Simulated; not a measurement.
# Neighbours in Sb, shell by shell

Sb (space group Pm3̄m, No. 221), with a = 3.059 Å. The picture shows the structure after relaxing cell and atoms with PBEsol.

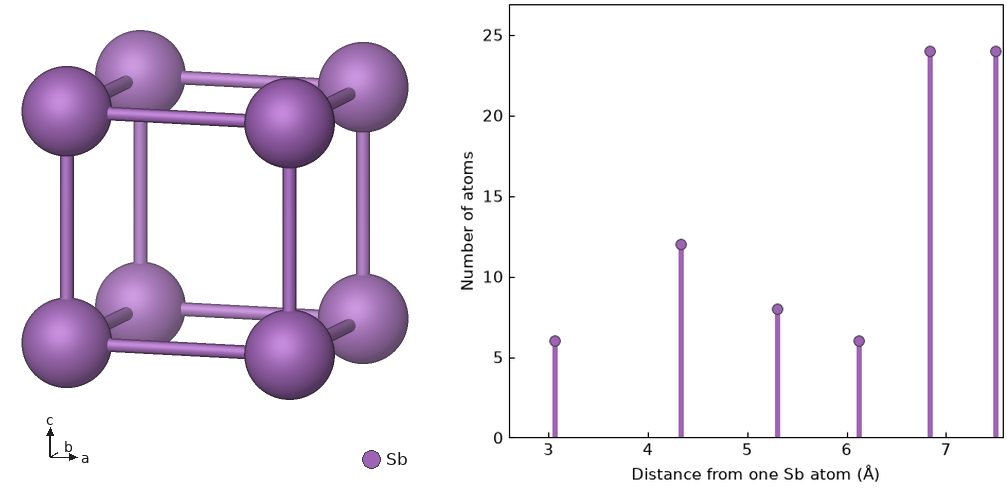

Counting outward from one Sb, the atoms come in shells: 6 Sb at 3.06 Å, 12 Sb at 4.33 Å, 8 Sb at 5.30 Å and 6 Sb at 6.12 Å. These are the distances at which a pair distribution function of the crystal peaks.

```
distance (Å)  element  atoms
       3.059       Sb      6
       4.326       Sb     12
       5.298       Sb      8
       6.118       Sb      6
       6.840       Sb     24
       7.492       Sb     24
```

Sb normally takes another structure (R3̄m).

Cost of the run (cell relaxation, PBEsol, Sb, 1 atom, k-mesh 16×16×16, cutoff 420 eV): 5.5 s of wall time on 4 threads of Arm Neoverse V2, shared host.
